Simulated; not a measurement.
**Run report: SiO2, single-point calculation**

The run: single-point calculation of SiO2 (6 atoms in the cell). Method and program: DFT PBE, scalar-relativistic, plane waves, PAW, no spin polarisation.

The structure derives from an entry of the Crystallography Open Database. It belongs to a series of runs on one base structure; here: functional: PBE. Figures and captions count atoms from 1; the log counts them from 0 in places.

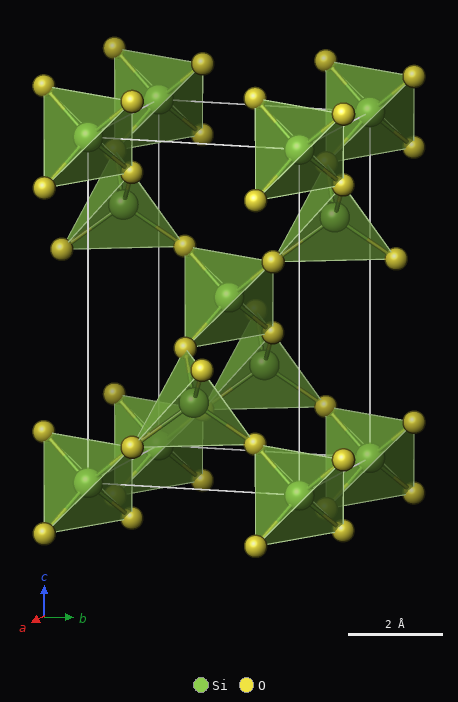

The structure (polyhedral view of the cell 2 times as large as that of the calculation, set on its symmetry axes, seen slightly off an axis; polyhedra are completed across the faces of the cell). An atom can appear more than once, as a periodic image.

Summary

```csv
quantity,value
outcome,converged
space group (tolerance 0.01 Å),I-42d (122)
electrons treated,32
free energy,−3548.1245 eV
Fermi energy,4.190 eV
gap on the k-point mesh,6.04 eV
pressure,3.52 GPa
largest force (length of the vector),0.131 eV/Å
hardware,"1 thread of AMD EPYC (Zen 5), 32 GiB of memory available, shared host"
wall time,3 s
peak memory,0.4 GiB
```

Input file
```yaml
crystal:
  lattice:
    - [-2.37405, 2.37405, 3.744]
    - [2.37405, -2.37405, 3.744]
    - [2.37405, 2.37405, -3.744]
  atoms:
    - { symbol: Si, position: [0.0, 0.0, 0.0] }
    - { symbol: Si, position: [0.75, 0.25, 0.5] }
    - { symbol: O, position: [0.99838, 0.625, 0.87338] }
    - { symbol: O, position: [0.375, 0.24838, 0.37338] }
    - { symbol: O, position: [0.75162, 0.125, 0.12662] }
    - { symbol: O, position: [0.875, 0.00162, 0.62662] }
basis:
  ecutwfc: 420
kpoints:
  mp_grid: { grid: [8, 8, 8] }
hamiltonian:
  xc: pbe
scf:
  occupations: { method: gaussian, width: 0.02 }
output:
  forces: true
  stress: true
  eigenvalues: true
```

Command:
```bash
dft run input.yaml --threads 1 --pin off --max-ram 2560MiB --backend cpu --events-out ev --progress --plain --runs-dir out
```

What the program printed
```
Engine: dft, x86_64-unknown-linux-gnu
Pseudopotentials: kind: paw
Pseudopotential: Si, paw, valence charge 4, recommended cutoff 420 eV (normal), Si.paw
Pseudopotential: O, paw, valence charge 6, recommended cutoff 420 eV (normal), O.paw
Functional definition: PBE
  parameter kappa = 0.804
  parameter beta = 0.06672455060314922
  exchange = pbe_x(kappa = kappa, mu = beta*pi^2/3)
  correlation = pbe_c(beta = beta)
Crystal: 6 atoms, lattice volume = 84.406 Å³
Basis set: ecut = 420 eV, 1637 PW (Γ), exchange–correlation on 72×72×72 points (8 copies of the dense FFT grid, shifted against one another)
Bands: 22, of which v1, the nominal top of the filled ones, is band 16 counted from 1 (15 counted from 0)
Symmetry: 8 space group operations
Space group: I-42d (ITA 122), of the structure as read, at distance tolerance 4.4e-5 Å
k-points: 59 of 512 (time reversal used)
Non-local potential: Si, projectors of the file, l = 0: 2, l = 1: 2, l = 2: 2
Non-local potential: O, projectors of the file, l = 0: 2, l = 1: 2, l = 2: 1
PAW form: soft (Blöchl's): semilocal exchange-correlation on the pseudo side does not see the compensation charge
PAW one-centre angular grid: Si, 110 points (default); XC on 64 Gauss nodes
PAW one-centre angular grid: O, 110 points (default); XC on 64 Gauss nodes
Initial density: superposition of atomic densities (neutral atoms: chi_scale 0, normalization atom), corrected by the library's trained network
Initial wavefunctions: pseudopotential atomic-orbital guess
Functional: x = pbe(κ = 0.804, μ = 0.2195149727645171), c = pbe(β = 0.06672455060314922)
SCF iter   1: F=—  HF=-3548.121442 eV  |F-HF|=—  |Δ(HF+E_count)|=         —  Δρ=1.00e-3  dr2=2.25e-4  ethr=1.77e-3  ⟨swp⟩=7.0  Hψ=7718  notcnv=0
preconditioner: auto → none  [insulator: Δε(μ)=6.044 eV  Ē_g=16.703 eV  σ=0.020 eV  W_gap=1.00  n_scr=14 (ndim 8)  ℏωp=22.9 eV  f_vac=0.207  D(μ)=0.00/eV (n_scr^D=0)  ε∞_Penn≈2.9]
SCF iter   2: F=—  HF=-3548.124061 eV  |F-HF|=—  |Δ(HF+E_count)|=   2.62e-3  Δρ=5.77e-4  dr2=9.36e-5  ethr=7.04e-7  ⟨swp⟩=3.0  Hψ=3420  notcnv=0  defer=111
SCF iter   3: F=—  HF=-3548.124451 eV  |F-HF|=—  |Δ(HF+E_count)|=   3.90e-4  Δρ=2.38e-4  dr2=1.72e-5  ethr=2.93e-7  ⟨swp⟩=2.0  Hψ=1953  notcnv=0  defer=52
automatic band count: iteration 3 solves 21 bands in place of 22: the levels show a gap, and the empty bands left out lie too high to hold charge; the band table lists the bands solved (type scf.n_extra_bands for more)
SCF iter   4: F=—  HF=-3548.124539 eV  |F-HF|=—  |Δ(HF+E_count)|=   8.82e-5  Δρ=6.84e-5  dr2=2.35e-6  ethr=5.39e-8  ⟨swp⟩=2.0  Hψ=2131  notcnv=0  defer=52
SCF iter   5: F=—  HF=-3548.124538 eV  |F-HF|=—  |Δ(HF+E_count)|=   4.10e-7  Δρ=2.64e-5  dr2=2.62e-7  ethr=7.36e-9  ⟨swp⟩=2.0  Hψ=1895  notcnv=0  defer=52
SCF iter   6: F=-3548.124538 eV  HF=-3548.124538 eV  |F-HF|=3.33e-9  |Δ(HF+E_count)|=   1.87e-8  Δρ=2.50e-6  dr2=1.91e-9  ethr=3.13e-10  ⟨swp⟩=8.7  Hψ=5736  notcnv=0
SCF 1 converged in 6 iterations: F = -3548.124538 eV  dr2 = 1.91e-9
  greatest PAW one-centre occupation: 0.863 electrons in one spin orbital (limit 2), on the O atom at site 5 (counted from 0), in its partial waves of l = 0
SCF converged after 6 iterations
Free energy (F): -3548.124538 eV
Harris-Foulkes:  -3548.124538 eV  (|F-HF|=3.33e-9)
Internal energy: -3548.124538 eV  (E = F + TS)
E sigma→0 (E₀):  -3548.124538 eV
Fermi energy:    4.190099 eV
--- Per-component energies (eV) ---
  E_band       = -171.150519
  E_kinetic    = 804.758079
  E_local      = -2198.285709  (includes V_loc(G=0)·N_el)
  E_nonlocal   = 240.437138
  E_hartree    = 804.618013
  E_xc         = -408.700313
  E_vxc        = -474.377651  (∫ρ·V_xc dr)
  E_paw        = -1662.261859  (= ΣΔE_a)
  E_vpaw       = -152.928329  (= ΣTr[D̂ρ^β])
  E_aug_tail   = 0.010394  (compensation charges beyond the density's cutoff)
  E_ewald      = -1128.700283
  E_smearing   = -0.000000  (= −TS)
  E_closure    = -0.000000  (closes the sum)
  Σ components = -3548.124538   (vs F -3548.124538, Δ=0.00e0)
--- Forces (eV/Å), atoms counted from 1 ---
  atom   1  Si     0.00000000    -0.00000000     0.00000000
  atom   2  Si     0.00000000     0.00000000     0.00000000
  atom   3  O     -0.00000000     0.13071459    -0.00000000
  atom   4  O      0.13071459    -0.00000000    -0.00000000
  atom   5  O     -0.00000000    -0.13071459    -0.00000000
  atom   6  O     -0.13071459     0.00000000     0.00000000
  max |Σ_I F_I| component: 2.78e-17 eV/Å
--- Stress (GPa, compression-positive) ---
        4.177866       0.000000      -0.000000
        0.000000       4.177866       0.000000
        0.000000       0.000000       2.218593
  P = ⅓ Tr σ = 3.5248 GPa (35.248 kbar)
--- Band table (eV; the first three rows and the last of 59) ---
  k-point 0: bands = ["-17.9111", "-15.7963", "-15.7780", "-15.7780", "-7.5967", "-4.0694", "-4.0694", "-3.8009", "-1.2810", "-0.8263", "-0.1703", "-0.1703", "-0.1365", "0.1218", "1.1684", "1.1684", "7.2118", "9.9085", "12.5238", "12.5238", "12.6118"]
  k-point 1: bands = ["-17.8428", "-15.8822", "-15.8017", "-15.7881", "-7.4508", "-4.2362", "-3.9946", "-3.6929", "-1.3416", "-0.7618", "-0.4164", "-0.2042", "-0.1608", "0.2397", "1.1385", "1.1422", "7.5819", "10.1538", "11.8864", "12.3963", "12.7188"]
  k-point 2: bands = ["-17.6448", "-16.1575", "-15.8213", "-15.8123", "-7.0455", "-4.6076", "-3.7949", "-3.5239", "-1.4848", "-0.8362", "-0.6350", "-0.4163", "-0.0868", "0.4179", "1.0692", "1.0714", "8.5183", "10.7694", "11.3438", "11.9563", "12.5824"]
  k-point 58: bands = ["-16.9923", "-16.9923", "-15.8117", "-15.8117", "-5.5714", "-5.5714", "-3.4764", "-3.4764", "-1.1788", "-1.1788", "-0.7473", "-0.7473", "-0.3290", "-0.3290", "1.0650", "1.0650", "10.2285", "10.2285", "10.8999", "10.8999", "13.4095"]
```

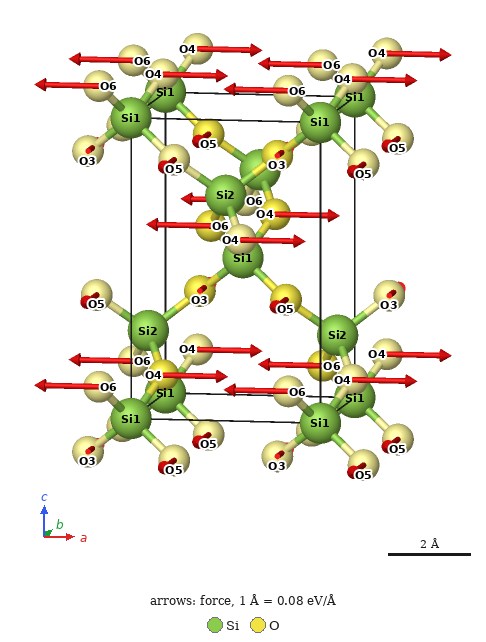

Forces on the atoms as red arrows (ball-and-stick view of the cell 2 times as large as that of the calculation, set on its symmetry axes, seen slightly off an axis; neighbours outside the cell are drawn fainter; atoms are numbered from 1 in the order of the input). The largest act on all 4 O atoms (0.13 eV/Å). The geometry is not a stationary point of this energy.

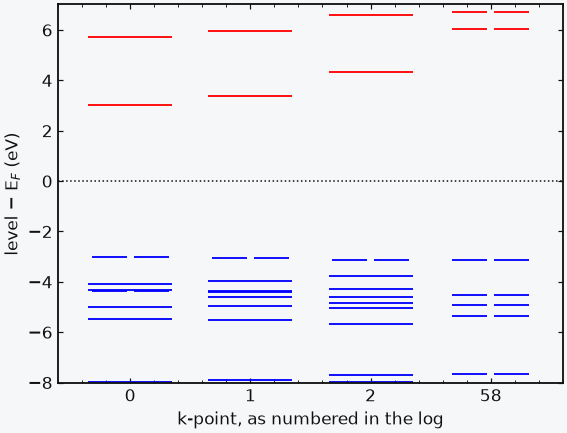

Kohn–Sham levels near the Fermi level (dotted) at the few k-points that the log prints; levels within 0.02 eV of each other stand side by side. Among these points the highest filled and lowest empty levels are 6.04 eV apart, which is the gap on the mesh.
